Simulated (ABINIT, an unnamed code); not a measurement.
Two systems, one method.

**A.** AlP, space group F-43m.

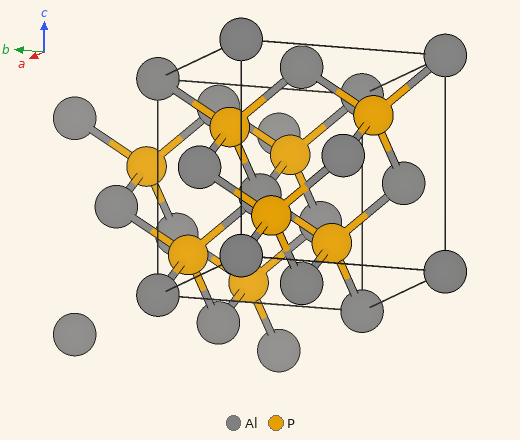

The structure (aluminium grey, phosphorus orange). Bonds to atoms that aren't drawn are left out. 2×1×1 conventional cells are drawn. Some periodic images of atoms are drawn too.

```xyz
2
Lattice="0.0000 2.7074 2.7074 2.7074 0.0000 2.7074 2.7074 2.7074 0.0000" Properties=species:S:1:pos:R:3 pbc="T T T"
Al    0.0000    0.0000    0.0000
P     1.3537    1.3537    1.3537
```

Level of theory: DFT LDA, scalar-relativistic, plane waves, PseudoDojo norm-conserving pseudopotentials, in the unnamed code. Run with cutoff 653.073 eV, 8×8×8 k-mesh, fixed occupations.

**B.** SrCl2, space group Fm-3m.

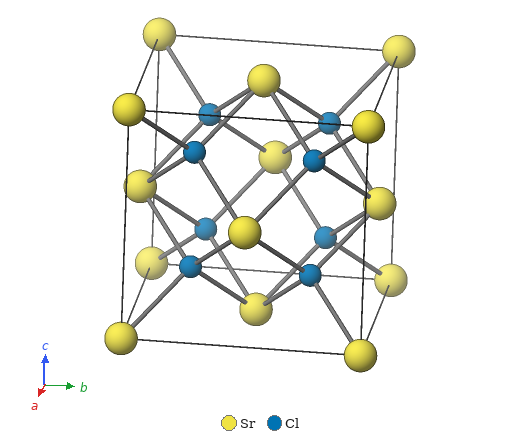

The structure (strontium yellow, chlorine blue).

```xyz
3
Lattice="0.0000 3.3995 3.3995 3.3995 0.0000 3.3995 3.3995 3.3995 0.0000" Properties=species:S:1:pos:R:3 pbc="T T T"
Sr    0.0000    0.0000    0.0000
Cl    1.6998    1.6998    1.6998
Cl    5.0993    5.0993    5.0993
```

Method: DFT LDA, scalar-relativistic, plane waves, PseudoDojo norm-conserving pseudopotentials (unnamed code). Run with cutoff 761.919 eV, 6×6×6 k-mesh, fixed occupations.

**Figure 1.**

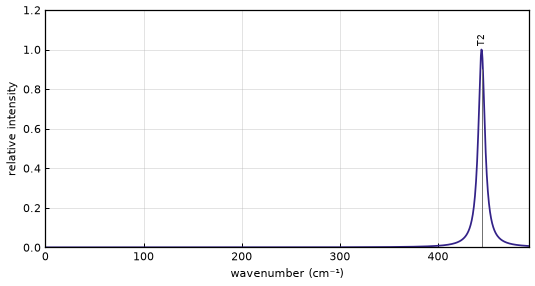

**Figure 2.**

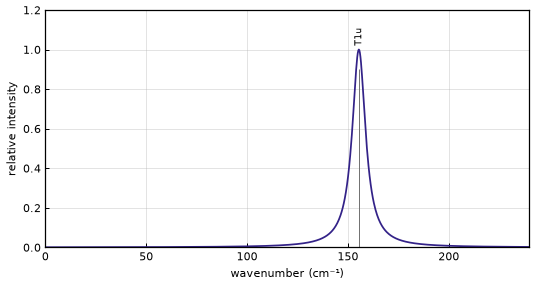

Question: Both figures show the infrared spectrum. Which belongs to which system?

The database entry behind the starting cell differs from later determinations by our own check (0.1 to 0.3 % short, probably kX units), so it need not match the best structure at ambient conditions.

The position of the strongest line is the highest of the two in figure 1. Light atoms and short, stiff bonds raise frequencies, and A has the lighter lightest atom (27.0 u against 35.5 u) and the shorter bonds (2.34 Å against 2.94 Å). Figure 1 is A, AlP. The strongest infrared line lies at 444 cm⁻¹ (T2). Figure 2 is B, SrCl2. The strongest infrared line lies at 155 cm⁻¹ (T1u).

Wall times in the study that this comes from, which may hold more runs than are used here (LDA), on shared hosts:

| program | run | formula | atoms | k-mesh | cutoff | hardware | runs | wall time |
| --- | --- | --- | --- | --- | --- | --- | --- | --- |
| unnamed code | SCF | SrCl2 | 3 | 4×4×4 | 761.9 eV | 4 threads of Intel Xeon at 2.70GHz | 1 | 2 s |
| unnamed code | cell relaxation | SrCl2 | 3 | 6×6×6 | 761.9 eV | 4 threads of Intel Xeon at 2.70GHz | 1 | 9.1 s |
| unnamed code | DFPT phonons | SrCl2 | 3 | 6×6×6 | 761.9 eV | 4 threads of Intel Xeon at 2.70GHz | 1 | 26 s |
| unnamed code | SCF | AlP | 2 | 6×6×6 | 653.1 eV | 2 threads of Intel Xeon at 2.70GHz | 1 | 2.4 s |
| unnamed code | cell relaxation | AlP | 2 | 8×8×8 | 653.1 eV | 2 threads of Intel Xeon at 2.70GHz | 1 | 8.2 s |
| unnamed code | DFPT phonons and Raman tensors | AlP | 2 | 8×8×8 | 653.1 eV | 2 threads of Intel Xeon at 2.70GHz | 1 | 79 s |

Each time is that of one step. Some steps read the files of earlier runs, which need not all be listed here.

[Host names and launcher messages were left out of these logs when they were recorded.]

[Logs are printed without paths, hosts, clocks, repeated set-up lines and the standing remarks that a program may print on its own settings, such as how far it seeks lower states.]

[Hosts, paths, dates, database ids (printed as entryN), source tags and the programs' standing remarks are cut or masked in the printed files.]
